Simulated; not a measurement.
# Formation energy of Pb_Ga in GaN

Pb on a Ga site (Pb_Ga) in GaN (P6₃mc), in a supercell of 72 atoms. The total energies were computed with r²SCAN. Formation energies are given with chemical potentials of the pure elements. For Ga that is the Ga-rich limit. Other conditions shift all charge states alike, by an amount that depends on the compounds of Pb too. The solid line is the lowest formation energy, dotted lines continue each charge state, and the slope is the charge.

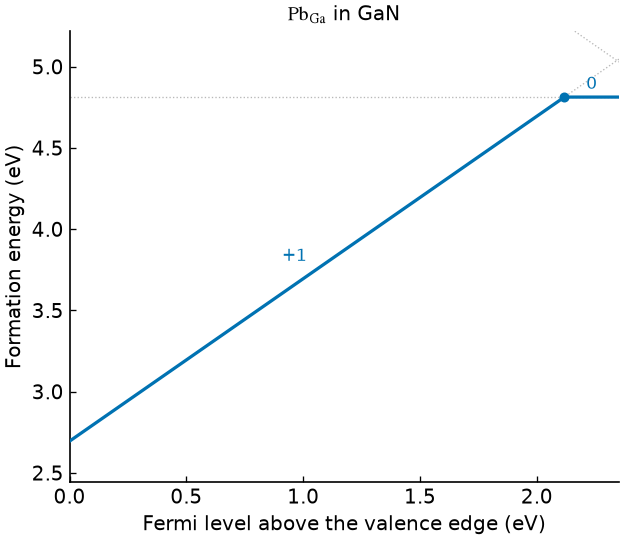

From the valence edge to the conduction edge the lowest charge state goes +1 → 0. The transition level is ε(+1/0) = 2.12 eV, counted from the valence edge.

Charge states from +1 to −1 were run. Charged states carry corrections for the periodic images and the potential's zero, of up to 0.44 eV. The gap is 2.35 eV in r²SCAN, as a rule still less than the measured one. Pb is taken from the pure element. If one of its compounds is more stable under these conditions, the defect costs more, by the same amount in every charge state.

Measured cost of this study's runs, whether or not they are used above, all on 4 threads of Arm Neoverse V2, shared host:

| run | level | formula | atoms | charge | k-mesh | cutoff | runs | wall time |
| --- | --- | --- | --- | --- | --- | --- | --- | --- |
| relaxation of atoms | r2SCAN | Ga35PbN36 | 72 | -1 | 1×1×1 | 500 eV | 1 | 4.9 min |
| relaxation of atoms | r2SCAN, spin-polarised | Ga35PbN36 | 72 | 0 | 1×1×1 | 500 eV | 1 | 7.4 min |
| relaxation of atoms | r2SCAN | Ga35PbN36 | 72 | +1 | 1×1×1 | 500 eV | 1 | 2.5 min |
| relaxation of atoms | r2SCAN, spin-polarised | Ga35PbN36 | 72 | +1 | 1×1×1 | 500 eV | 1 | 6.5 min |
| relaxation of atoms and bands | r2SCAN | GaN | 4 | 0 | 3×3×2 | 500 eV | 1 | 5.7 s |
| SCF, from a saved state | r2SCAN | Ga35PbN36 | 72 | -1 | 2×2×2 | 500 eV | 1 | 3.1 min |
| SCF, from a saved state | r2SCAN, spin-polarised | Ga35PbN36 | 72 | 0 | 2×2×2 | 500 eV | 3 | 6.9 to 7.2 min each |
| SCF and fields at the nuclei, from a saved state | r2SCAN, spin-polarised | Ga35PbN36 | 72 | 0 | 2×2×2 | 500 eV | 1 | 5.5 min |
| SCF, from a saved state | r2SCAN | Ga35PbN36 | 72 | +1 | 2×2×2 | 500 eV | 1 | 2.8 min |
| SCF and fields at the nuclei, from a saved state | r2SCAN, spin-polarised | Ga35PbN36 | 72 | +1 | 2×2×2 | 500 eV | 1 | 7 min |
| SCF and bands | r2SCAN | GaN | 4 | 0 | 6×6×4 | 500 eV | 1 | 4.7 s |
| place-levels (post-processing) | r2SCAN | Ga35PbN36 | 72 | 0 | – | – | 1 | 0.42 s |

Each time is that of one step. Some steps read the files of earlier runs, which need not all be listed here.
